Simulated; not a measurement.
# Run report: C2H3ClMg, geometry relaxation

System: C2H3ClMg.
Method: RKS PBE0-D4/def2-TZVP.

Figures and captions count atoms from 1; the log counts them from 0 in places.

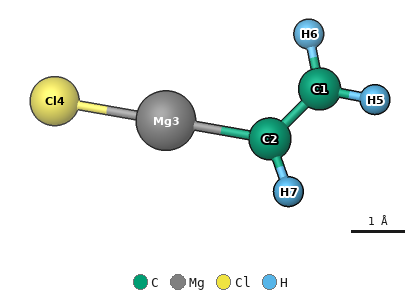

Figure 1. The starting structure (ball-and-stick view, seen at a tilt; atoms are numbered from 1 in the order of the input). Sticks mark near contacts. Bond lengths as drawn: Cl–Mg 2.22 Å, C–C 1.35 Å, C–H 1.11 Å and C–Mg 2.08 Å.

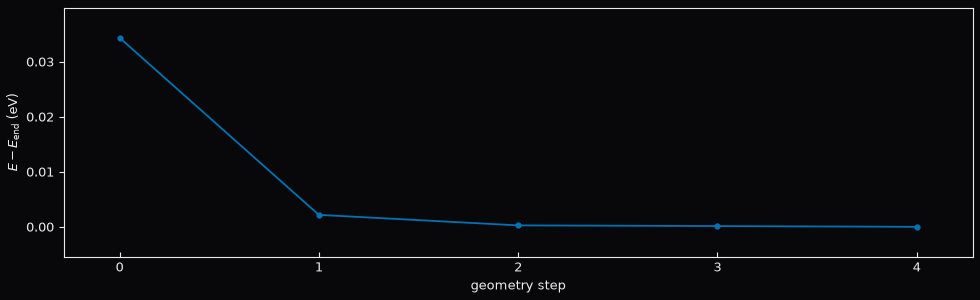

Figure 2. Progress of the relaxation, step by step (the first geometry is step 0 here and step 1 in the log).

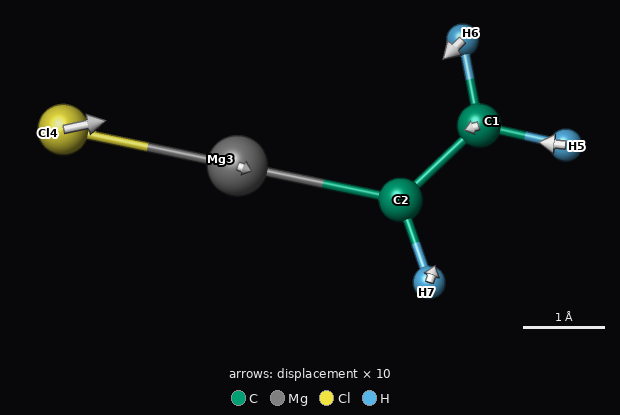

Figure 3. The starting structure with the displacements as white arrows, magnified 10 times (ball-and-stick view, seen at a tilt). The two geometries are laid on each other by the best rigid fit. The energy falls by 0.034 eV in 4 geometry steps. Largest force component: 0.62 eV/Å at the start, 0.0046 eV/Å at the end. The atom that moves furthest after the best rigid fit is Cl4 (0.056 Å). Largest moves by element: Cl 0.056 Å, H 0.036 Å, Mg 0.020 Å, C 0.020 Å. Among the contacts that change: Mg3–Cl4 2.220 → 2.189 Å, C2–Mg3 2.078 → 2.057 Å, C1–H5 1.109 → 1.090 Å, C1–C2 1.353 → 1.336 Å. (Atoms are counted from 1 in the order of the input.)

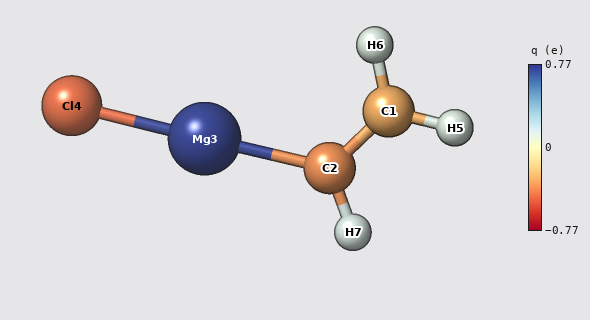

Figure 4. Mulliken charges, as the colour of each atom (ball-and-stick view, seen at a tilt; atoms are numbered from 1 in the order of the input). By element: C −0.37 to −0.28, Mg +0.73, Cl −0.45 and H +0.12 to +0.13 e.

The input that produced these results follows, with the program's output.

Input
```yaml
crystal:
  periodic: [false, false, false]
  atoms:
    - {symbol: C, position_ang: [0.110477, 1.274596, -0.342153]}
    - {symbol: C, position_ang: [0.544219, 0.161885, 0.293982]}
    - {symbol: Mg, position_ang: [-0.458362, -1.657384, 0.244776]}
    - {symbol: Cl, position_ang: [-1.528522, -3.601271, 0.192910]}
    - {symbol: H, position_ang: [0.658216, 2.237825, -0.305590]}
    - {symbol: H, position_ang: [-0.818312, 1.305489, -0.943529]}
    - {symbol: H, position_ang: [1.492284, 0.278861, 0.859603]}
basis:
  gaussian: {orbitals: def2-TZVP}
hamiltonian: {xc: pbe0, dispersion: d4}
relax: {f_tol: 0.005, max_steps: 200}
```

Run as:
```bash
dft run in.yaml --threads 2 --pin off --events-out ev --progress --plain --max-ram 4352MiB
```

What the program printed
```
Functional definition: PBE0
  name "PBE0"
  cite "Adamo & Barone, J. Chem. Phys. 110, 6158 (1999) doi:10.1063/1.478522"
  cite "Perdew, Burke & Ernzerhof, Phys. Rev. Lett. 77, 3865 (1996) doi:10.1103/PhysRevLett.77.3865"
  parent pbe
  parameter a = 0.25
  parameter kappa = 0.804
  parameter beta = 0.06672455060314922
  exchange = (1 - a)*pbe_x(kappa = kappa, mu = beta*pi^2/3) + a*exact_x
  correlation = pbe_c(beta = beta)
1048 factors; their error is unknown
mean field evaluation 1: about -20075.1170 eV, gradient 5.3e1 eV
mean field evaluation 2: about -20066.9179 eV, gradient 7.3e1 eV
mean field evaluation 4: about -20082.4056 eV, gradient 4.5e0 eV
mean field evaluation 8: about -20082.5041 eV, gradient 3.3e-1 eV
mean field evaluation 16: about -20082.5043 eV, gradient 3.2e-5 eV
mean field -20082.50426867 eV, -738.0184194632 hartree, gradient 3.2e-5 eV, S^2 0.000000; 0 other end points of the search recorded, 0 dependent functions left out
the calculation of the forces begins
reference -20082.50430153 eV, -738.0184206707 hartree; 22, 22 occupied and 127, 127 virtual orbitals, 1048 factors
relax step   1: F+E_penalty+E_count = -20082.59713657 eV  Δ(F+E_penalty+E_count) = +0.000e0 eV  max|allowed force component| = 6.182e-1 eV/Å  Δτ_max = 0.0000 Å  (27 SCF iters, accepted)
these checks for a lower state are left out or cut short: starts, cluster_reference, orbital_swaps, neighbouring_geometries, increment
1048 factors; their error is unknown
mean field -20082.53590856 eV, -738.0195822078 hartree, gradient 2.3e-5 eV, S^2 0.000000; 0 other end points of the search recorded, 0 dependent functions left out
the calculation of the forces begins
reference -20082.53594132 eV, -738.0195834116 hartree; 22, 22 occupied and 127, 127 virtual orbitals, 1048 factors
relax step   2: F+E_penalty+E_count = -20082.62931983 eV  Δ(F+E_penalty+E_count) = -3.218e-2 eV  max|allowed force component| = 1.431e-1 eV/Å  Δτ_max = 0.0366 Å  (31 SCF iters, accepted)
these checks for a lower state are left out or cut short: starts, cluster_reference, orbital_swaps, neighbouring_geometries, increment
1048 factors; their error is unknown
mean field -20082.53762079 eV, -738.0196451312 hartree, gradient 2.2e-5 eV, S^2 0.000000; 0 other end points of the search recorded, 0 dependent functions left out
the calculation of the forces begins
reference -20082.53765351 eV, -738.0196463336 hartree; 22, 22 occupied and 127, 127 virtual orbitals, 1048 factors
relax step   3: F+E_penalty+E_count = -20082.63123215 eV  Δ(F+E_penalty+E_count) = -1.912e-3 eV  max|allowed force component| = 5.735e-2 eV/Å  Δτ_max = 0.0141 Å  (32 SCF iters, accepted)
these checks for a lower state are left out or cut short: starts, cluster_reference, orbital_swaps, neighbouring_geometries, increment
1048 factors; their error is unknown
mean field evaluation 32: about -20082.4820 eV, gradient 2.1e-4 eV
mean field -20082.53773715 eV, -738.0196494073 hartree, gradient 2.2e-5 eV, S^2 0.000000; 0 other end points of the search recorded, 0 dependent functions left out
the calculation of the forces begins
reference -20082.53776987 eV, -738.0196506098 hartree; 22, 22 occupied and 127, 127 virtual orbitals, 1048 factors
relax step   4: F+E_penalty+E_count = -20082.63135495 eV  Δ(F+E_penalty+E_count) = -1.228e-4 eV  max|allowed force component| = 4.094e-2 eV/Å  Δτ_max = 0.0038 Å  (32 SCF iters, accepted)
these checks for a lower state are left out or cut short: starts, cluster_reference, orbital_swaps, neighbouring_geometries, increment
1048 factors; their error is unknown
mean field -20082.53786136 eV, -738.0196539720 hartree, gradient 2.2e-5 eV, S^2 0.000000; 0 other end points of the search recorded, 0 dependent functions left out
the calculation of the forces begins
reference -20082.53789408 eV, -738.0196551744 hartree; 22, 22 occupied and 127, 127 virtual orbitals, 1048 factors
relax step   5: F+E_penalty+E_count = -20082.63149355 eV  Δ(F+E_penalty+E_count) = -1.386e-4 eV  max|allowed force component| = 4.634e-3 eV/Å  Δτ_max = 0.0061 Å  (32 SCF iters, accepted)
1048 factors; their error is unknown
mean field evaluation 64: about -20082.5379 eV, gradient 3.6e-4 eV
mean field -20082.53786136 eV, -738.0196539720 hartree, gradient 2.2e-5 eV, S^2 0.000000; 1 other end points of the search recorded, 0 dependent functions left out
the calculation of the forces begins
reference -20082.53789408 eV, -738.0196551744 hartree; 22, 22 occupied and 127, 127 virtual orbitals, 1048 factors
Total energy: -20082.63152627 eV, -738.0230960940 hartree
Atom 0 at     0.109227     1.255532    -0.337000 Å, force    -0.000932    -0.001524     0.000150 eV/Å
Atom 1 at     0.543229     0.161006     0.294149 Å, force     0.002478    -0.000470     0.004634 eV/Å
Atom 2 at    -0.446818    -1.641419     0.247001 Å, force    -0.003600     0.000550    -0.001240 eV/Å
Atom 3 at    -1.519880    -3.547815     0.180459 Å, force    -0.000527    -0.000032    -0.000467 eV/Å
Atom 4 at     0.644204     2.205245    -0.305628 Å, force    -0.002155    -0.000508     0.001447 eV/Å
Atom 5 at    -0.806765     1.276716    -0.925548 Å, force     0.001352    -0.001305    -0.001875 eV/Å
Atom 6 at     1.476802     0.290735     0.846566 Å, force     0.003383     0.003290    -0.002649 eV/Å
Dipole moment:     0.227497     0.367387     0.025762 e Å
```

Trajectory as extended XYZ (Å, eV, eV/Å), 5 frames, from step=1 to step=5
```
7
Properties=species:S:1:pos:R:3:forces:R:3 step=1 energy=-20082.59714
C     0.1105    1.2746   -0.3422    0.1668  -0.2609   0.1881
C     0.5442    0.1619    0.2940   -0.0101   0.6182  -0.2056
Mg   -0.4584   -1.6574    0.2448   -0.0619  -0.0980  -0.0076
Cl   -1.5285   -3.6013    0.1929    0.1729   0.3198   0.0065
H     0.6582    2.2378   -0.3056   -0.2869  -0.5294  -0.0103
H    -0.8183    1.3055   -0.9435    0.5015  -0.0554   0.3378
H     1.4923    0.2789    0.8596   -0.4823   0.0057  -0.3090
7
Properties=species:S:1:pos:R:3:forces:R:3 step=2 energy=-20082.62932
C     0.1110    1.2611   -0.3384    0.0053   0.0078   0.0127
C     0.5409    0.1614    0.2921    0.0541   0.1015  -0.0023
Mg   -0.4557   -1.6427    0.2418   -0.0231  -0.0538   0.0025
Cl   -1.5176   -3.5666    0.1887    0.0520   0.1033  -0.0003
H     0.6504    2.2136   -0.3021   -0.0796  -0.1431  -0.0088
H    -0.8078    1.2870   -0.9306    0.1312  -0.0058   0.0816
H     1.4787    0.2863    0.8485   -0.1399  -0.0100  -0.0854
7
Properties=species:S:1:pos:R:3:forces:R:3 step=3 energy=-20082.63123
C     0.1077    1.2588   -0.3332    0.0276  -0.0166  -0.0573
C     0.5404    0.1606    0.2922   -0.0066   0.0007   0.0192
Mg   -0.4527   -1.6400    0.2425    0.0029  -0.0020   0.0039
Cl   -1.5139   -3.5532    0.1863   -0.0040  -0.0002  -0.0028
H     0.6482    2.2053   -0.3043   -0.0087   0.0107   0.0197
H    -0.8038    1.2818   -0.9283   -0.0155   0.0055   0.0156
H     1.4742    0.2867    0.8449    0.0043   0.0020   0.0018
7
Properties=species:S:1:pos:R:3:forces:R:3 step=4 energy=-20082.63136
C     0.1080    1.2579   -0.3343    0.0208  -0.0148  -0.0409
C     0.5414    0.1610    0.2927   -0.0061  -0.0056   0.0156
Mg   -0.4501   -1.6407    0.2444   -0.0002   0.0000   0.0010
Cl   -1.5163   -3.5511    0.1841   -0.0023   0.0000  -0.0017
H     0.6466    2.2054   -0.3047   -0.0066   0.0096   0.0140
H    -0.8047    1.2799   -0.9277   -0.0103   0.0045   0.0117
H     1.4751    0.2877    0.8454    0.0047   0.0063   0.0004
7
Properties=species:S:1:pos:R:3:forces:R:3 step=5 energy=-20082.63149
C     0.1092    1.2555   -0.3370   -0.0009  -0.0015   0.0001
C     0.5432    0.1610    0.2941    0.0025  -0.0005   0.0046
Mg   -0.4468   -1.6414    0.2470   -0.0036   0.0006  -0.0012
Cl   -1.5199   -3.5478    0.1805   -0.0005   0.0000  -0.0005
H     0.6442    2.2052   -0.3056   -0.0022  -0.0005   0.0014
H    -0.8068    1.2767   -0.9255    0.0014  -0.0013  -0.0019
H     1.4768    0.2907    0.8466    0.0034   0.0033  -0.0026
```

Key numbers

| quantity | value |
| --- | --- |
| outcome | converged |
| total energy | −20082.6315 eV |
| mean-field energy | −20082.5379 eV |
| dispersion energy | −0.0936 eV |
| SCF solution under orbital rotations | stable |
| largest force (length of the vector) at the end | 0.005 eV/Å |
| dipole moment | 2.08 D |
| hardware | 2 threads of Arm Neoverse V1, 23 GiB of memory available, shared host |
| wall time | 18 s (CPU time 35 s) |
| peak memory | 0.3 GiB |
